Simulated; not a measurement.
# F_i in BaLiF₃: formation energy and charge states

An F interstitial, placed in a void with 5 neighbours (F_i) in BaLiF₃ (Pm3̄m), in a supercell of 80 atoms. The energies are PBEsol results of an electronic-structure code. Formation energies are given with chemical potentials of the pure elements. For F this is the F-rich limit, where the defect costs the least; other conditions shift all charge states alike. The solid line is the lowest formation energy, dotted lines continue each charge state, and the slope is the charge.

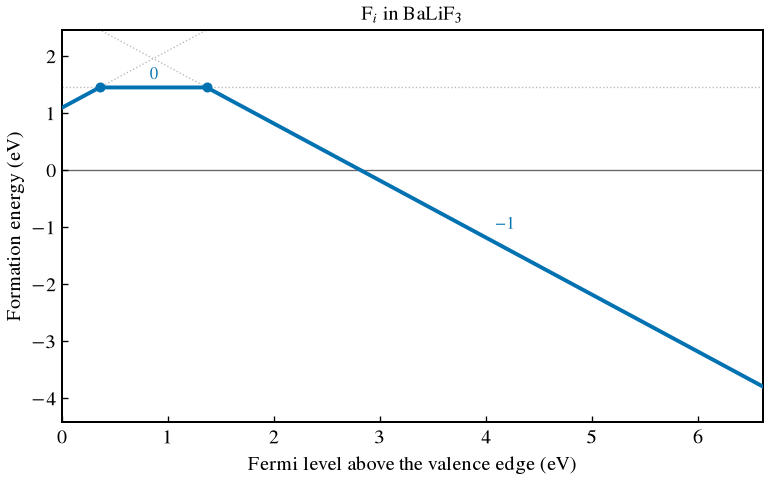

As the Fermi level rises through the gap, the lowest state goes +1 → 0 → −1. The transition levels are ε(+1/0) = 0.36 eV and ε(0/−1) = 1.37 eV above the valence edge. The formation energy is negative above about 2.8 eV; the crystal would take up the defect until the Fermi level leaves that range.

Charge states from +1 to −1 were run. Only this site was run; in some charge states another one may be lower. Charged states carry corrections for the periodic images and the potential's zero, of up to 0.20 eV. PBEsol gives a gap of 6.62 eV, probably less than the measured one, and it can misplace deep levels by an eV or more. The host's structure is taken as given; whether BaLiF₃ has it at room conditions isn't tested.

Unless a measurement is named, the values are calculated.

Wall times in the study that this comes from, which may hold more runs than are used here, all on 4 threads of Arm Neoverse V1, shared host:

| run | level | formula | atoms | charge | k-mesh | cutoff | runs | wall time |
| --- | --- | --- | --- | --- | --- | --- | --- | --- |
| relaxation of atoms | PBEsol | Ba16Li16F49 | 81 | -1 | 1×1×1 | 420 eV | 1 | 5.2 min |
| relaxation of atoms | PBEsol, spin-polarised | Ba16Li16F49 | 81 | 0 | 1×1×1 | 420 eV | 1 | 9.4 min |
| relaxation of atoms | PBEsol | Ba16Li16F49 | 81 | +1 | 1×1×1 | 420 eV | 1 | 6.3 min |
| relaxation of atoms | PBEsol, spin-polarised | Ba16Li16F49 | 81 | +1 | 1×1×1 | 420 eV | 1 | 13 min |
| SCF | PBEsol | BaLiF3 | 80 | 0 | 1×1×1 | 420 eV | 1 | 17 s |
| SCF and bands | PBEsol | BaLiF3 | 5 | 0 | 7×7×7 | 420 eV | 2 | 1.7 s each |
| SCF, from a saved state | PBEsol | Ba16Li16F49 | 81 | -1 | 2×2×2 | 420 eV | 1 | 2.6 min |
| SCF, from a saved state | PBEsol, spin-polarised | Ba16Li16F49 | 81 | 0 | 2×2×2 | 420 eV | 3 | 9.1 to 13 min each |
| SCF and fields at the nuclei, from a saved state | PBEsol, spin-polarised | Ba16Li16F49 | 81 | 0 | 2×2×2 | 420 eV | 1 | 7.3 min |
| SCF, from a saved state | PBEsol | Ba16Li16F49 | 81 | +1 | 2×2×2 | 420 eV | 1 | 2.3 min |
| SCF and fields at the nuclei, from a saved state | PBEsol, spin-polarised | Ba16Li16F49 | 81 | +1 | 2×2×2 | 420 eV | 1 | 9.4 min |
| SCF | PBEsol | BaLiF3 | 80 | 0 | 2×2×2 | 420 eV | 1 | 34 s |
| place-levels (post-processing) | PBEsol | Ba16Li16F49 | 81 | 0 | – | – | 1 | 0.6 s |

Each time is that of one step. Some steps read the files of earlier runs, which need not all be listed here.
